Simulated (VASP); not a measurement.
## Cu2SeS: energy above the lowest point against volume scale, fitted and tested on a withheld row

System: Cu2SeS, 1 Se, 2 Cu and 1 S in the cell, space group P-4m2. It takes the structure of a Materials Project entry for Mg2SeS (space group 115 there), with some of its atoms replaced by other elements, volume scaled by an estimate. From the study “Cu2SeS with AM05: from relaxation to properties”.

Method: AM05, no spin polarisation; plane waves and PAW (Se, Cu, S); invented cell; AM05, no spin polarisation; plane waves and PAW (Se, Cu, S); invented cell (VASP 6.6.1). Settings shared by all rows: PAW datasets (Se, Cu, S), PAW release PBE 64, 6×6×5 k-mesh, ENCUT 400 eV, ISMEAR 0, SIGMA 0.05 eV. Spin-orbit coupling is left out; it would split some degenerate bands. The k-sampling is coarse for a metal, so the Fermi level, pressures and the shape of the cell carry errors. Magnetism was not tested. Modes at Γ alone can't show that the crystal is stable at other wave vectors. All values are for a static lattice at zero temperature.

Results; the value marked ? is withheld:

| volume scale | energy above the lowest point (meV/atom) |
| --- | --- |
| 0.94 | 22.30 |
| 0.96 | 10.16 |
| 0.98 | 2.88 |
| 1 | 0.00 |
| 1.02 | ? |
| 1.04 | 5.62 |
| 1.06 | 13.30 |

**Question.** What energy above the lowest point should the row at volume scale = 1.02 hold? Fit a suitable law to the other rows.

**Law.** Energy against volume follows the Birch–Murnaghan form, which is a polynomial in the Eulerian strain: third order, a cubic in t = (V/1)^(−2/3) − 1. In symbols, E = c0 + c1 t + c2 t² + c3 t³, with energy above the lowest point in meV/atom.

**Fit.** Least squares on 6 rows gives c0 = 0.009033, c1 = 63.2885, c2 = 10938.6 and c3 = 3099.86.

| volume scale | t | computed | fit | computed − fit |
| --- | --- | --- | --- | --- |
| 0.94 | 0.042113 | 22.30 | 22.305 | -0.005 |
| 0.96 | 0.027588 | 10.16 | 10.146 | 0.014 |
| 0.98 | 0.01356 | 2.88 | 2.886 | -0.006 |
| 1 | 0 | 0.00 | 0.009 | -0.009 |
| 1.04 | -0.025808 | 5.62 | 5.608 | 0.012 |
| 1.06 | -0.038101 | 13.30 | 13.306 | -0.006 |

The slope vanishes at t = -0.002896, so the minimum lies at V = 1 × (1 + t)^(−3/2) = 1.004.

Shape and fractional positions are held, so this modulus can lie above that of a cell free to relax.

**Prediction.** At volume scale = 1.02, t = -0.013115, so the law predicts 1.053 meV/atom. The computed value is 1.04 meV/atom, 0.013 below the prediction. The row lies between fitted rows, so this is an interpolation. The miss is 1.4 times the rms residual of the fit, 0.009.

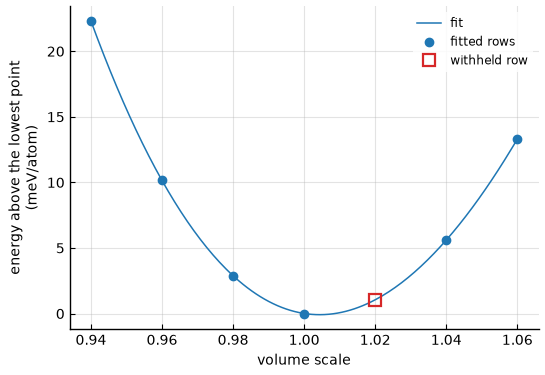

The rows, the fitted law and the withheld row.

Wall times in the study that this comes from, which may hold more runs than are used here (VASP, SCF, AM05, Cu2SeS, 4 atoms, k-mesh 6×6×5, cutoff 400 eV): 7 runs, 7.4 to 15 s each, on 2 MPI ranks of Intel Xeon 6975P-C (Granite Rapids), shared host.

[Hosts, paths, dates, database ids (printed as entryN), source tags and the programs' standing remarks are cut or masked in the printed files.]

[A measured line is paired with the nearest computed mode of its activity, which favours agreement.]

[In band tables of VASP the shares of atoms and orbitals are scaled to a sum of 1 inside the atoms' spheres.]
